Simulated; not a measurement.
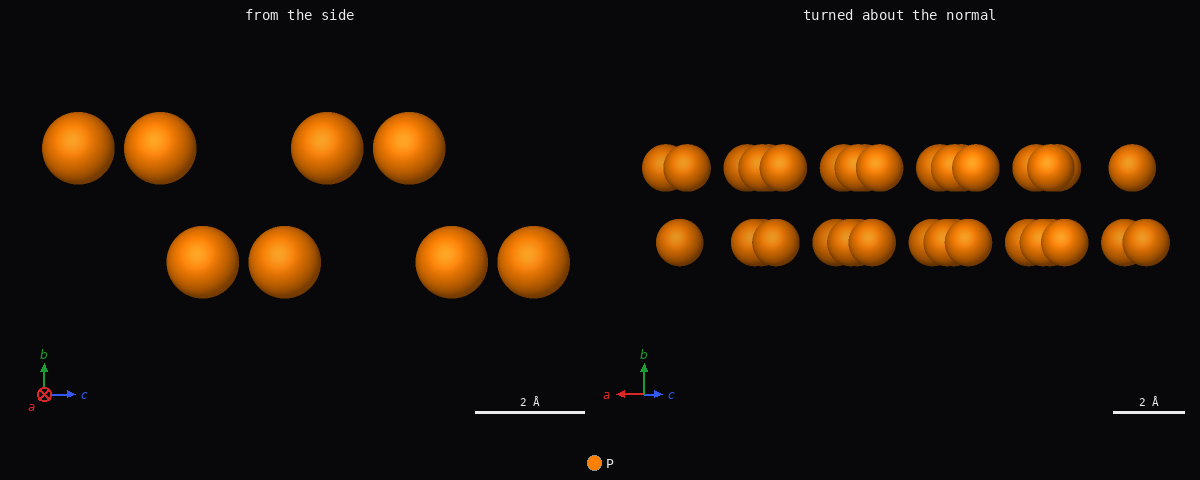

A spheres-only picture of a periodic sheet, seen from the side and turned about the normal. The surface normal points up in side views; the vacuum is left out. 4×2 cells are drawn in the plane, with atoms at the edges repeated.

The cell holds 4 P.

Q: What height do the atoms span?

A: About 2.1 Å from the lowest to the highest atom.

Q: How are the atomic planes stacked?

A: Two planes: P / P.

Its origin is a structure listed in the Materials Project. The cell was then strained or its atoms displaced on purpose. The program was used for an electronic-structure calculation on it.

Timing: the run behind this (4 atoms in its input, 2 SCF iterations) took 20 s (wall time) on one thread of Arm Neoverse V2, with a peak memory of 0.53 GiB. The host was shared, and the program was a development build.
